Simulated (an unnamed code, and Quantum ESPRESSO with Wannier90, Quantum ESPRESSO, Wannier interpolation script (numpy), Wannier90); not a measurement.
**FePt: Hall conductivities by two programs**

The same cell of FePt goes through two programs. Which numbers are robust?

Calculated with the unnamed code, and Quantum ESPRESSO with Wannier90; PBE, plane waves, spinors with spin–orbit coupling; Wannier interpolation.

**What experiment says.** Anomalous Hall conductivity: 1267 S/cm in size; the part that does not scale with the conductivity (intrinsic and side jump) in epitaxial L1₀ films, from K. M. Seemann et al., arXiv:0811.1258 (2008).

Report form: the programs' logs are mostly left out.

**1. The starting structure**

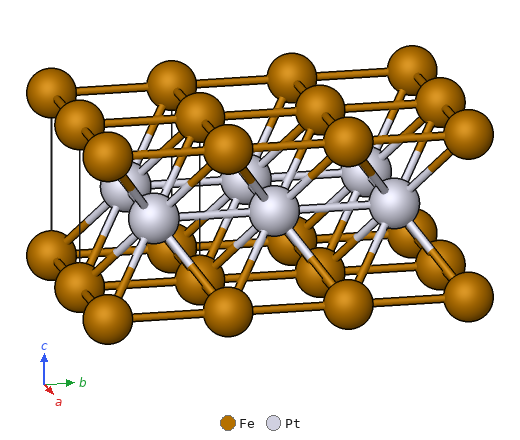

The starting structure, seen slightly off an axis (iron orange, platinum light grey). 2×3×1 cells are drawn. Some periodic images of atoms are drawn too.

The cell is taken from the Crystallography Open Database. 

**2. SCF on spinors, the unnamed code**

Anomalous and spin Hall currents need spin–orbit coupling here, so the states are spinors from the start. The run fixes the density and the energy scale for the windows of the Wannier step. With the coupling on, the direction of the moments lowers the symmetry and decides which components may be finite. A path through the zone is solved too, as a test for the model.

Starting order: parallel moments, majority spin along (0.00, 0.00, 1.00).

The input, input.yaml:

```yaml
crystal:
  lattice:
    - [2.7235, 0.0, 0.0]
    - [0.0, 2.7235, 0.0]
    - [0.0, 0.0, 3.72]
  atoms:
    - { symbol: Fe, position: [0.0, 0.0, 0.0], spin: 2.8, spin_axis: [0.0, 0.0, 1.0] }
    - { symbol: Pt, position: [0.5, 0.5, 0.5] }
kpoints:
  mp_grid: { grid: [8, 8, 6] }
  band_path:
    path:
      - [0.0, 0.0, 0.0]
      - [0.0, 0.5, 0.0]
      - [0.5, 0.5, 0.0]
      - [0.0, 0.0, 0.0]
      - [0.0, 0.0, 0.5]
      - [0.0, 0.5, 0.5]
    npoints: 15
scf:
  occupations: { method: fermi_dirac, width: 0.05 }
  n_extra_bands: 20
  max_iter: 120
hamiltonian:
  xc: pbe
  pseudopotentials: { kind: nc_fr }
magnetization:
  noncollinear: true
  spin_orbit: true
basis:
  ecutwfc: 980.0
output:
  write_bands: true
  eigenvalues: true
checkpoint:
  write: ck
```

On the command line:

```sh
$ dft run input.yaml --threads 16 --pin off --max-ram 30720MiB --backend cpu --events-out ev --progress --plain --runs-dir out
```

It took 6 s on 16 threads of Intel Xeon 6975P-C (Granite Rapids), shared host; peak memory 1.5 GiB.

Numbers from this step:

```yaml
fermi_energy: 20.69 eV
magnetization: 3.359 μB
```

The run ends ferromagnetic, in the typed pattern.

The cutoff lies under the one recommended for these potentials, to save time; total energies need not be converged at it.

**3. The Wannier set**

The dense sums are done on a tight-binding model made from this coarse mesh. The frozen window covers the Fermi energy, where the model has to be best; the outer window reaches high to give the trial orbitals states to project on.

Trial orbitals: Fe 4s, Fe 4p, Fe 3d, Pt 6s, Pt 6p and Pt 5d (36 spinor functions). The windows are counted from the Fermi energy of the run before: outer to 43.2 eV above it, frozen to 3.0 eV.

input.yaml, the sections that differ from step 2:

```yaml
kpoints:
  mp_grid: { grid: [8, 8, 6] }
checkpoint:
  read: ck
  post_process_only: true
output:
  wannier:
    kmesh: [5, 5, 4]
    projections:
      - { species: Fe, l: s, shell: 4 }
      - { species: Fe, l: p, shell: 4 }
      - { species: Fe, l: d, shell: 3 }
      - { species: Pt, l: s, shell: 6 }
      - { species: Pt, l: p, shell: 6 }
      - { species: Pt, l: d, shell: 5 }
    seedname: w
    disentanglement: { window: [10.92, 63.94], frozen_window: [10.92, 23.69] }
# crystal, scf, hamiltonian, magnetization, basis: as in step 2
```

Run time: 9.7 s. Hardware: 16 threads; peak memory 2.4 GiB.

The run warns that some states missed the solver's threshold; the test on the path below shows whether that reached the model.

The run wrote the overlaps, projections and energies for the next step.

**4. Interpolation on dense meshes**

The Berry curvature peaks sharply where spin–orbit coupling splits states near the Fermi energy, so the sum is repeated on finer meshes, and a temperature smooths the occupation step.

A script picks the subspace from the projections, lowers the spread by a short descent, and takes spin and orbital operators from the orthonormalised projections. Pairs of states closer than 0.02 eV are damped in the spin and orbital sums (the key broadening serves the optics alone). Meshes are rounded to multiples of the Wannier mesh, and the results are averaged over the point group, which imposes its zeros and equalities. The tops of the windows are set anew from the energies on the Wannier mesh. Vectors are given as (σ_yz, σ_zx, σ_xy). The axis is that of the majority spin, which the programs print as a positive magnetization (up less down electrons); the magnetic moment of electrons points against their spin, so papers that count along it give the other sign.

The input, berry.in:

```
seed = w
model = projections
fermi_energy = 20.68937
temperature = 300
threads = 16
electrons = 18
moments = 0.000 -0.000 2.866  0.000 0.000 0.369
meshes = 35 35 28  75 75 60  110 110 88
reduce_mesh = true
outer_window = 10.92 63.54
frozen_window = 10.92 23.69
subspace_iterations = 15
spread_steps = 150
start = atomic
broadening = 0.1
plane = -0.0 -0.5 -0.5  0 1 0  0 0 1
plane_points = 61
node_window = 0.2
node_mesh = 14
tight_binding_limit = true
bands_file = bands.tsv
path = 0 0 0  0 0.5 0  0.5 0.5 0  0 0 0  0 0 0.5  0 0.5 0.5
check_window = 1.5
```

On the command line:

```sh
$ python berry.py berry.in
```

Run time: 52 s. Hardware: 16 threads; peak memory 0.46 GiB.

Counting electrons on the dense mesh moves the Fermi energy by +62 meV from the typed one; the mesh and smearing of the self-consistent run and the miss of the model all enter. All sums of the script use the moved value.

The model follows the run's bands within 1.5 eV of the Fermi energy to 19 meV r.m.s. and 166 meV at worst, inside the 50 and 400 meV that were set as limits.

On the meshes from coarse to fine the Hall conductivity along the spin axis at 300 K reads -823, -830 and -827 S/cm. The last step changes it by under 1 %, so at the Fermi energy the sum has settled for this model.

On the meshes from coarse to fine the spin Hall component z:xy at 300 K reads 356, 351 and 349 (hbar/e) S/cm. The last step changes it by under 1 %, so at the Fermi energy the sum has settled for this model.

T = 300 K, mesh [110, 110, 88]. Table of anomalous Hall conductivity, xy by shift of the Fermi energy, zero at the neutral filling:

| shift of the Fermi energy (eV) | anomalous Hall conductivity, xy (S/cm) |
| --- | --- |
| -1.4 | -1371 |
| -1.2 | -1387 |
| -1.0 | -1646 |
| -0.8 | -2026 |
| -0.6 | -2072 |
| -0.4 | -1288 |
| -0.2 | -1059 |
| 0.0 | -827 |
| 0.2 | -672 |
| 0.4 | -384 |
| 0.6 | 127 |
| 0.8 | -64.1 |
| 1.0 | 250 |
| 1.2 | 1165 |
| 1.4 | 1066 |

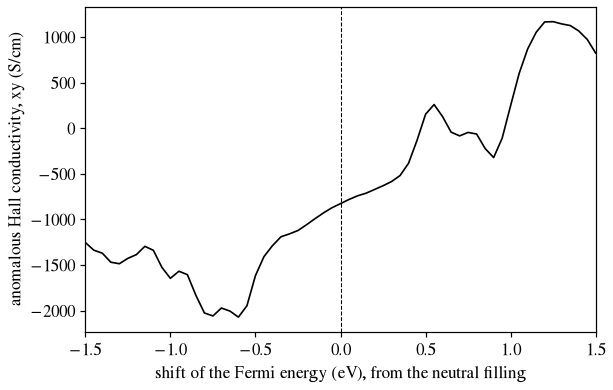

Anomalous Hall conductivity, xy against shift of the Fermi energy.

T = 300 K, mesh [110, 110, 88]. Table of spin Hall conductivity, z:xy by shift of the Fermi energy, zero at the neutral filling:

| shift of the Fermi energy (eV) | spin Hall conductivity, z:xy ((hbar/e) S/cm) |
| --- | --- |
| -1.4 | 887 |
| -1.2 | 744 |
| -1.0 | 540 |
| -0.8 | 466 |
| -0.6 | 895 |
| -0.4 | 689 |
| -0.2 | 438 |
| 0.0 | 349 |
| 0.2 | 333 |
| 0.4 | 359 |
| 0.6 | 439 |
| 0.8 | 485 |
| 1.0 | 626 |
| 1.2 | 682 |
| 1.4 | 731 |

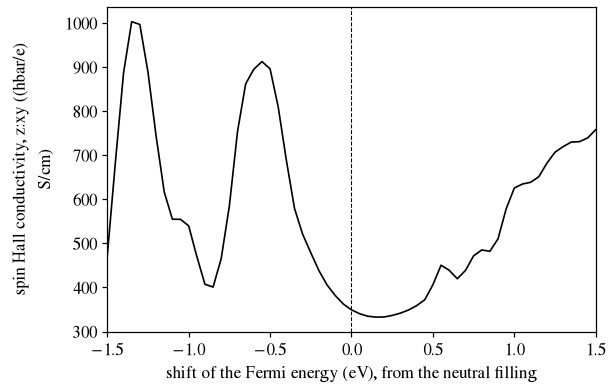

Spin Hall conductivity, z:xy, plotted against shift of the Fermi energy.

**5. The state with spin–orbit coupling, Quantum ESPRESSO**

The second program starts from the same cell and the same pattern of moments (typed as fractions of the valence charge, somewhat larger).

Starting order: parallel moments, majority spin along (0.00, 0.00, 1.00).

The input, scf.in:

```
&control
  calculation = 'scf', prefix = 'w', outdir = './tmp', pseudo_dir = './pseudo'
/
&system
  ibrav = 0, nat = 2, ntyp = 2
  ecutwfc = 77
  occupations = 'smearing', smearing = 'fd', degauss = 0.003675
  nbnd = 55
  noncolin = .true., lspinorb = .true.
  starting_magnetization(1) = 0.262, angle1(1) = 0.0000, angle2(1) = 0.0000
/
&electrons
  conv_thr = 1e-09, mixing_beta = 0.4, mixing_mode = 'plain', electron_maxstep = 100
/
CELL_PARAMETERS angstrom
 2.72350000 0.00000000 0.00000000
 0.00000000 2.72350000 0.00000000
 0.00000000 0.00000000 3.72000000
ATOMIC_SPECIES
 Fe 1.0 Fe.upf
 Pt 1.0 Pt.upf
ATOMIC_POSITIONS crystal
 Fe 0.00000000 0.00000000 0.00000000
 Pt 0.50000000 0.50000000 0.50000000
K_POINTS automatic
 8 8 6 0 0 0
```

On the command line:

```sh
$ OMP_NUM_THREADS=1 mpirun -n 16 pw.x -nk 8 -in scf.in > scf.out
```

This step gave:

| Property | Result |
| --- | --- |
| Fermi energy | 20.69 eV |
| magnetization | 0, 0, 3.36 μB |
| absolute magnetization | 3.54 μB |

The run ends ferromagnetic, in the typed pattern.

**6. Non-self-consistent run**

This interface needs every point of a uniform mesh, without symmetry, and many empty states for the outer window.

The input, nscf.in:

```
&control
  calculation = 'nscf', prefix = 'w', outdir = './tmp', pseudo_dir = './pseudo', verbosity = 'low'
/
&system
  ibrav = 0, nat = 2, ntyp = 2
  ecutwfc = 77
  occupations = 'smearing', smearing = 'fd', degauss = 0.003675
  nbnd = 90
  noncolin = .true., lspinorb = .true.
  starting_magnetization(1) = 0.262, angle1(1) = 0.0000, angle2(1) = 0.0000
  nosym = .true., noinv = .true.
/
&electrons
  conv_thr = 1e-09, mixing_beta = 0.4, mixing_mode = 'plain', electron_maxstep = 100, diago_full_acc = .true.
/
CELL_PARAMETERS angstrom
 2.72350000 0.00000000 0.00000000
 0.00000000 2.72350000 0.00000000
 0.00000000 0.00000000 3.72000000
ATOMIC_SPECIES
 Fe 1.0 Fe.upf
 Pt 1.0 Pt.upf
ATOMIC_POSITIONS crystal
 Fe 0.00000000 0.00000000 0.00000000
 Pt 0.50000000 0.50000000 0.50000000
K_POINTS crystal
100
 0.0000000000 0.0000000000 0.0000000000 0.01000000
 0.0000000000 0.0000000000 0.2500000000 0.01000000
 0.0000000000 0.0000000000 0.5000000000 0.01000000
 ... (the rest of the uniform mesh)
```

On the command line:

```sh
$ OMP_NUM_THREADS=1 mpirun -n 16 pw.x -nk 8 -in nscf.in > nscf.out
```

**7. The interface to Wannier90**

Overlaps between neighbouring points give spreads and the position operator; the spin matrices serve the spin current.

The input, pw2wan.in:

```
&inputpp
  outdir = './tmp', prefix = 'w', seedname = 'w'
  write_mmn = .true., write_amn = .true., write_spn = .true., spn_formatted = .true.
/
```

On the command line:

```sh
$ OMP_NUM_THREADS=1 mpirun -n 16 pw2wannier90.x -in pw2wan.in > pw2wannier90.out
```

**8. Wannier90**

Wannier90 first disentangles the subspace, then fixes the gauge.

The input, w.win:

```
num_wann = 36
num_bands = 74
exclude_bands = 1-16
dis_win_max = 65.37
dis_froz_max = 23.69
dis_num_iter = 200
dis_conv_tol = 1e-7
dis_mix_ratio = 0.8
num_iter = 200
conv_tol = 1e-6
conv_window = 4
num_print_cycles = 50
guiding_centres = true
spinors = true
spn_formatted = true
write_u_matrices = true
begin projections
f=0.000000,0.000000,0.000000:s;p;d
f=0.500000,0.500000,0.500000:s;p;d
end projections
begin unit_cell_cart
ang
 2.72350000 0.00000000 0.00000000
 0.00000000 2.72350000 0.00000000
 0.00000000 0.00000000 3.72000000
end unit_cell_cart
begin atoms_frac
Fe 0.00000000 0.00000000 0.00000000
Pt 0.50000000 0.50000000 0.50000000
end atoms_frac
mp_grid = 5 5 4
begin kpoints
 0.0000000000 0.0000000000 0.0000000000
 0.0000000000 0.0000000000 0.2500000000
 0.0000000000 0.0000000000 0.5000000000
 ... (the rest of the uniform mesh)
end kpoints
```

On the command line:

```sh
$ OMP_NUM_THREADS=1 mpirun -n 16 wannier90.x w > wannier90.out
```

Read from the output:

```yaml
gauge_invariant_spread: 24.16 Å²
diagonal_spread: 0.007108 Å²
off_diagonal_spread: 6.503 Å²
total_spread: 30.67 Å²
```

Interpolated by postw90 (geninterp) along a path through the zone, the model misses the run's bands near the Fermi energy by 15 meV r.m.s. (131 meV at most).

**9. Berry-phase sums**

The same sums are made on Wannier90's model.

A script takes Wannier90's subspace and gauge as they are, with no iterations of its own, and reads the exact spin matrices. Pairs of states closer than 0.02 eV are damped in the spin and orbital sums (the key broadening serves the optics alone). Meshes are rounded to multiples of the Wannier mesh, and the results are averaged over the point group, which imposes its zeros and equalities. Vectors are given as (σ_yz, σ_zx, σ_xy). The axis is that of the majority spin, which the programs print as a positive magnetization (up less down electrons); the magnetic moment of electrons points against their spin, so papers that count along it give the other sign.

The input, berry.in:

```
seed = w
model = wannier90
reduce_mesh = true
fermi_energy = 20.68950
temperature = 300
threads = 16
electrons = 18
moments = 0.000 -0.000 3.030  -0.000 -0.000 0.396
meshes = 35 35 28  75 75 60  110 110 88
outer_window = 10.87 65.37
frozen_window = 10.87 23.69
broadening = 0.1
plane = -0.5 -0.5 -0.0  1 0 0  0 1 0
plane_points = 61
node_window = 0.2
node_mesh = 14
```

On the command line:

```sh
$ python berry.py berry.in
```

Run time: 43 s. Hardware: 16 threads; peak memory 0.51 GiB; 7.9 min of CPU time.

Counting electrons on the dense mesh moves the Fermi energy by +61 meV from the typed one; the mesh and smearing of the self-consistent run and the miss of the model all enter. All sums of the script use the moved value.

The model follows the run's bands within 1.5 eV of the Fermi energy to 15 meV r.m.s. and 131 meV at worst, inside the 50 and 400 meV that were set as limits.

On the meshes from coarse to fine the Hall conductivity along the spin axis at 300 K reads -839, -841 and -838 S/cm. The last step changes it by under 1 %, so at the Fermi energy the sum has settled for this model.

On the meshes from coarse to fine the spin Hall component z:xy at 300 K reads 342, 335 and 330 (hbar/e) S/cm. The last step changes it by about 1 %, so at the Fermi energy the sum has settled for this model.

**10. Side by side**

Potentials: norm-conserving in the unnamed code, norm-conserving in Quantum ESPRESSO (the same PseudoDojo files). Cutoffs 980 and 1047.6 eV, self-consistent meshes 8×8×6 and 8×8×6, smearing 0.05 and 0.05 eV.

| quantity | unnamed code | Quantum ESPRESSO |
| --- | --- | --- |
| Hall conductivity along the spin axis (S/cm) | -827 | -838 |
| spin Hall conductivity ((hbar/e) S/cm) | 349 | 330 |
| miss along the path near the Fermi energy, r.m.s. (eV) | 0.01888 | 0.0146 |

The runs together. The anomalous Hall conductivity by shift of the Fermi energy, zero at the neutral filling:

| shift of the Fermi energy (eV) | unnamed code (S/cm) | Quantum ESPRESSO (S/cm) |
| --- | --- | --- |
| -1.4 | -1371 | -1359 |
| -1.2 | -1387 | -1409 |
| -1.0 | -1646 | -1671 |
| -0.8 | -2026 | -2023 |
| -0.6 | -2072 | -2099 |
| -0.4 | -1288 | -1258 |
| -0.2 | -1059 | -1039 |
| 0.0 | -827 | -838 |
| 0.2 | -672 | -688 |
| 0.4 | -384 | -370 |
| 0.6 | 127 | 113 |
| 0.8 | -64.1 | -69.3 |
| 1.0 | 250 | 205 |
| 1.2 | 1165 | 1115 |
| 1.4 | 1066 | 1044 |

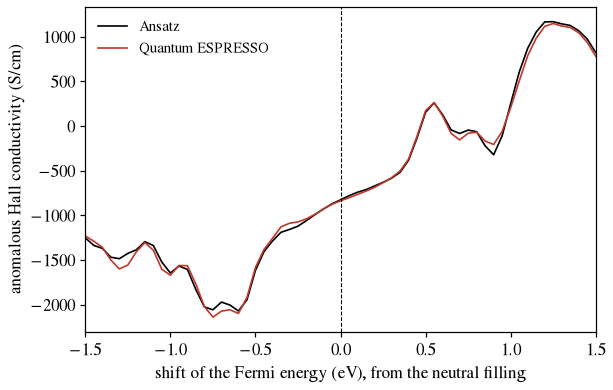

Anomalous Hall conductivity, plotted against shift of the Fermi energy.

**11. By hand**

The volume an atom is 13.80 Å³, and its cube root, d = 2.40 Å, serves as a length scale. One conductance quantum over that length gives (e²/h)/d = 3.874×10⁻⁵ S / 2.40×10⁻⁸ cm = 1614 S/cm. The computed -838 S/cm is -0.52 of that. For a sample with a resistivity of 50 μΩ cm (σ = 2×10⁴ S/cm, a value assumed for the example) the Hall angle would be -838/20000 = -4.2 %.

**12. Summary of results**

```json
{
  "Hall conductivity along the spin axis, the unnamed code": "-827 S/cm",
  "Hall conductivity along the spin axis, Quantum ESPRESSO": "-838 S/cm",
  "spin Hall conductivity, the unnamed code": "349 (hbar/e) S/cm",
  "spin Hall conductivity, Quantum ESPRESSO": "330 (hbar/e) S/cm"
}
```

What this shows: The Hall conductivities, -827 and -838, differ by 1.3 % of the larger. The spin Hall conductivities, 349 and 330, differ by 5.4 % of the larger. A shift of the Fermi energy by ±0.1 eV moves the largest component of the unnamed-code model between -929 and -742 S/cm. Leaving out the off-diagonal position elements (the tight-binding limit) moves the Hall vector by 1.2 %. Over the scan the two curves (xy) lie furthest apart at a shift of -1.25 eV (-1427 against -1557), which is 6.0 % of the larger curve's peak. Both models are summed by one script on like meshes, so this tests the states and the Wannier functions, not the sum. The spin operators differ too: projected for the unnamed code, exact for Quantum ESPRESSO. postw90, at 0 K, on coarse meshes and at the typed Fermi energy (-61 meV from the one used above), gives a Hall vector of (5, 2, -892) S/cm on 45×45×36 and a spin Hall component z:xy of 295 on 45×45×36; sums at 0 K on such meshes scatter, so these are rough checks. The self-consistent runs give net moments of 3.36 and 3.36 μB a cell. In the results only the spin Hall component with the spin along the moments is given; where spin–orbit splittings are small, it also hangs on the damping of close pairs (0.02 eV here). Only the intrinsic part is computed; wherever there are carriers, scattering adds side-jump and skew parts of either sign. The typed magnetic state was kept.

Computed beside measured (sizes):

| run | computed (S/cm) | measured | ratio |
| --- | --- | --- | --- |
| unnamed code | 827 | 1267 | 0.65 |
| Quantum ESPRESSO | 838 | 1267 | 0.66 |

**Verdict.** The last run gives 0.66 of the measured value, the right size but not more. The cited paper computes 818 S/cm itself, close to the value here, so the miss is not peculiar to this run. The measured part still holds the side jump, and samples differ; the intrinsic part is sensitive to where the functional puts states near the Fermi energy.

[Logs and program files are shortened in this print: banners, set-up blocks, solver, clock and traceback lines can be left out without a mark of their own.]

[Logs are printed without paths, hosts, clocks, repeated set-up lines and the standing remarks that a program may print on its own settings, such as how far it seeks lower states.]

[Hosts, paths, dates, database ids (printed as entryN), source tags and the programs' standing remarks are cut or masked in the printed files.]

[Where a cell is said to come from a database of computed structures, the database is the Materials Project.]

[Lattice constants of own cells that a recipe calls measured were typed without a cited source.]

[This study's Quantum ESPRESSO runs used version 7.5.]
